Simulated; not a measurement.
# How the atoms sit in Zr₅Sn₄

Zr₅Sn₄, hexagonal, space group P6₃/mcm (No. 193), with a = 8.735 Å and c = 5.896 Å. The picture shows the structure after relaxing cell and atoms with PBEsol.

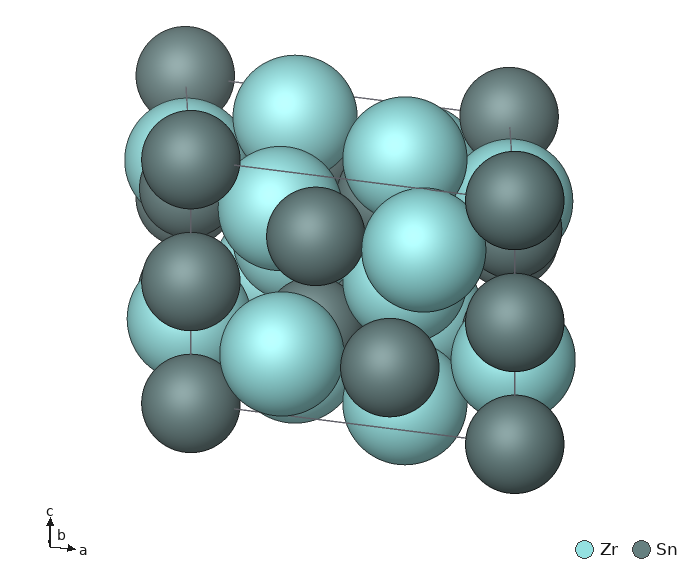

Balls are drawn so that nearest neighbours touch.

Of the 10 Zr atoms in the cell, 4 have two Zr neighbours, 2.95 Å away, in a straight line. The other 6 have eight Zr and seven Sn neighbours, 2.86–3.84 Å away. Of the 8 Sn atoms in the cell, 2 have six Zr neighbours, 2.86 Å away, at the corners of a distorted octahedron. The other 6 have nine Zr neighbours, one at 2.91 Å and eight at 3.02–3.09 Å.

The conventional cell holds 2 formula units in 389.6 Å³, which makes a density of 7.94 g/cm³. The run says nothing on whether this crystal structure is the stable one.

Run time: 41 s on 4 threads of Intel Xeon 6975P-C (Granite Rapids), shared host (cell relaxation, PBEsol, Zr5Sn4, 18 atoms, k-mesh 5×5×7, cutoff 420 eV).
